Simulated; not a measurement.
## Bi₂Se₃: 5 runs along one coordinate

System: Bi₂Se₃ (R-3m, 5 atoms in the cell).
Method: Kohn-Sham DFT of a periodic cell, PBE, built-in PAW large core, no spin polarisation.

The 5 runs differ only in the geometry, by an even scaling of the cell at fixed fractional positions. The structure derives from an entry of the Crystallography Open Database.

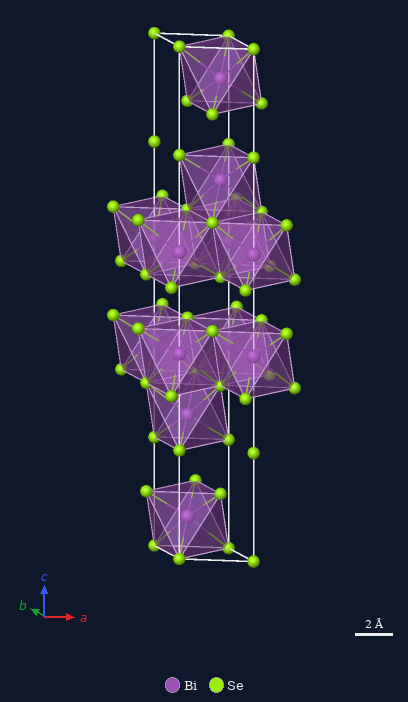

Figure 1. The structure of run 3 (polyhedral view of the cell 3 times as large as that of the calculation, set on its symmetry axes, seen slightly off an axis; polyhedra are completed across the faces of the cell).

### Input of run 3
```yaml
crystal:
  lattice:
    - [2.0715, 1.1959810826, 9.5453333333]
    - [-2.0715, 1.1959810826, 9.5453333333]
    - [0.0, -2.3919621653, 9.5453333333]
  atoms:
    - { symbol: Bi, position: [0.5992, 0.5992, 0.5992] }
    - { symbol: Bi, position: [0.4008, 0.4008, 0.4008] }
    - { symbol: Se, position: [0.7883, 0.7883, 0.7883] }
    - { symbol: Se, position: [0.2117, 0.2117, 0.2117] }
    - { symbol: Se, position: [0.0, 0.0, 0.0] }
hamiltonian:
  xc: pbe
  pseudopotentials: { kind: paw, core: large }
kpoints:
  mp_grid: { grid: [8, 8, 8] }
scf:
  occupations: { method: fermi_dirac, width: 0.05 }
output:
  forces: true
  stress: true
  eigenvalues: true
```

Command:
```bash
dft run input.yaml --threads 2 --pin off --max-ram 5120MiB --backend cpu --events-out ev --progress --plain --runs-dir out
```

Run 2 differs from it as follows:
```diff
-    - [2.0715, 1.1959810826, 9.5453333333]
-    - [-2.0715, 1.1959810826, 9.5453333333]
-    - [0.0, -2.3919621653, 9.5453333333]
+    - [2.0575968965, 1.1879541221, 9.4812687632]
+    - [-2.0575968965, 1.1879541221, 9.4812687632]
+    - [0.0, -2.3759082442, 9.4812687632]
```

### Results, with one run withheld

```csv
run,volume per atom (Å³),"free energy per atom, from the lowest run given (meV)",pressure (GPa),gap on the mesh (eV)
1,26.675,58.89,7.35,0.16
2,27.810,?,?,?
3,28.378,7.60,2.55,0.22
4,28.946,0.88,1.26,0.23
5,30.081,0.00,−0.94,0.26
```

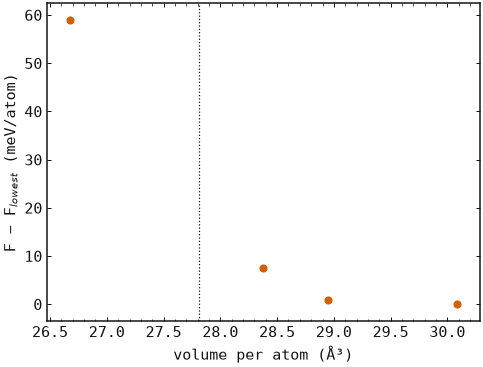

Figure 2. Free energy per atom of the runs given; the dotted line marks run 2.

Estimate the energy of run 2 from the others.

A quadratic polynomial in V^(−2/3) (the Birch–Murnaghan form), fitted to the 4 runs given, misses them by at most 0.03 meV per atom. With x = V^(−2/3) − 0.10724 Å⁻², it reads F = 6.1406 + 5818.2 x + 1.0972e+06 x² (meV per atom). At run 2 it gives 19.23 meV per atom, and the run itself gives 19.14. The slope of the fit gives a pressure −dF/dV of 4.00 GPa there, and the run prints 3.99 GPa. The fit has its minimum at 29.565 Å³ per atom, where V d²F/dV² gives 57.8 GPa. Cell shape and fractional positions are held, so this is the stiffness under even scaling; the relaxed bulk modulus wasn't computed and can be far lower in a crystal of layers, chains or molecules like this one. The gap on the mesh goes, without turning, from 0.16 eV in run 1 to 0.26 eV in run 5; run 2 has 0.20 eV. These are gaps of this functional on this mesh, which can miss the band edges; they aren't the measured gap.

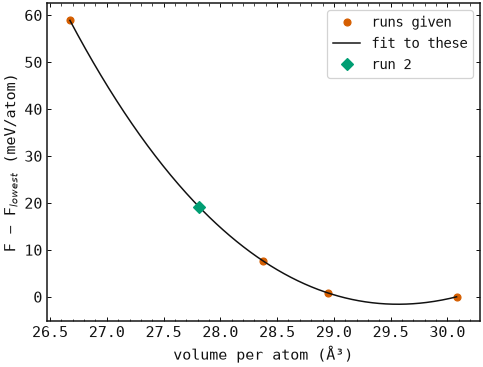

Figure 3. The fit and the withheld run.

### Output, shortened to warnings, some set-up lines, iterations and results (run 2)
```
Basis set: ecut = 420 eV, 2683 PW (Γ), FFT grids on a1−a3, a2−a3, a3, exchange–correlation on 60×60×144 points (8 copies of the dense FFT grid, shifted against one another)
Symmetry: 12 space group operations
k-points: 65 of 512
Initial density: superposition of atomic densities (chi_scale 0.1, normalization cell, long waves kept (reshape's long-wave potential 0.27 eV rms))
[...]
SCF iter   1: F=—  HF=-32529.820671 eV  |F-HF|=—  |Δ(HF+E_count)|=         —  Δρ=2.18e-2  dr2=1.71e0  ethr=3.10e-3  ⟨swp⟩=8.5  Hψ=9728  notcnv=0
SCF iter   2: F=—  HF=-32529.640289 eV  |F-HF|=—  |Δ(HF+E_count)|=   1.80e-1  Δρ=1.28e-2  dr2=6.69e-1  ethr=3.10e-3  ⟨swp⟩=1.0  Hψ=2408  notcnv=0  defer=1
SCF iter   3: F=—  HF=-32529.555131 eV  |F-HF|=—  |Δ(HF+E_count)|=   8.52e-2  Δρ=2.83e-3  dr2=1.48e-2  ethr=1.39e-3  ⟨swp⟩=2.7  Hψ=2796  notcnv=0  defer=22
SCF iter   4: F=—  HF=-32529.554663 eV  |F-HF|=—  |Δ(HF+E_count)|=   4.68e-4  Δρ=8.69e-4  dr2=4.45e-3  ethr=3.08e-5  ⟨swp⟩=2.9  Hψ=3388  notcnv=0  defer=22
SCF iter   5: F=—  HF=-32529.554826 eV  |F-HF|=—  |Δ(HF+E_count)|=   1.62e-4  Δρ=2.46e-4  dr2=1.17e-4  ethr=9.28e-6  ⟨swp⟩=2.0  Hψ=2462  notcnv=0  defer=22
SCF iter   6: F=—  HF=-32529.555003 eV  |F-HF|=—  |Δ(HF+E_count)|=   1.78e-4  Δρ=6.13e-5  dr2=8.76e-6  ethr=2.44e-7  ⟨swp⟩=3.1  Hψ=3434  notcnv=0  defer=22
SCF iter   7: F=—  HF=-32529.555004 eV  |F-HF|=—  |Δ(HF+E_count)|=   9.01e-7  Δρ=1.39e-5  dr2=4.37e-7  ethr=1.83e-8  ⟨swp⟩=2.5  Hψ=3115  notcnv=0  defer=22
SCF iter   8: F=-32529.555005 eV  HF=-32529.555005 eV  |F-HF|=4.83e-8  |Δ(HF+E_count)|=   1.08e-6  Δρ=3.78e-6  dr2=2.91e-8  ethr=2.08e-10  ⟨swp⟩=10.9  Hψ=10403  notcnv=0
SCF 1 converged in 8 iterations: F = -32529.555005 eV  dr2 = 2.91e-8
SCF converged after 8 iterations
Free energy (F): -32529.555005 eV
Harris-Foulkes:  -32529.555005 eV  (|F-HF|=4.83e-8)
Internal energy: -32529.554781 eV  (E = F + TS)
E sigma→0 (E₀):  -32529.554893 eV
Entropy (-TS):   -0.000224 eV (-0.045 meV/atom)
Fermi energy:    8.311842 eV
--- Per-component energies (eV) ---
  E_band       = -236.529734
  E_kinetic    = 905.671237
  E_local      = -3836.147456  (includes V_loc(G=0)·N_el)
  E_nonlocal   = 1285.521961
  E_hartree    = 1270.842437
  E_xc         = -875.413853
  E_vxc        = -535.198952  (∫ρ·V_xc dr)
  E_paw        = -27939.661387  (= ΣΔE_a)
  E_vpaw       = -598.061905  (= ΣTr[D̂ρ^β])
  E_aug_tail   = -0.000849  (compensation charges beyond the density's cutoff)
  E_ewald      = -3340.366872
  E_smearing   = -0.000224  (= −TS)
  E_closure    = -0.000000  (closes the sum)
  Σ components = -32529.555005   (vs F -32529.555005, Δ=0.00e0)
--- Forces (eV/Å), atoms counted from 1 ---
  atom   1  Bi     0.00000000    -0.00000000     0.22318777
  atom   2  Bi     0.00000000     0.00000000    -0.22318777
  atom   3  Se    -0.00000000     0.00000000     0.32493095
  atom   4  Se     0.00000000    -0.00000000    -0.32493095
  atom   5  Se     0.00000000     0.00000000     0.00000000
  max |Σ_I F_I| component: 1.26e-29 eV/Å
--- Stress (GPa, compression-positive) ---
        3.988253       0.000000       0.000000
        0.000000       3.988253      -0.000000
        0.000000      -0.000000       3.985740
  P = ⅓ Tr σ = 3.9874 GPa (39.874 kbar)
```

Notes: Spin–orbit coupling is left out, which matters for Bi.

Cost: 5 timed runs behind this (PBE single point; inputs of 5 atoms) took 8 to 10 s of wall time each (median 8.7 s), on 2 threads of Arm Neoverse V1. The hosts were shared, so the times are rough. The program was a development build.
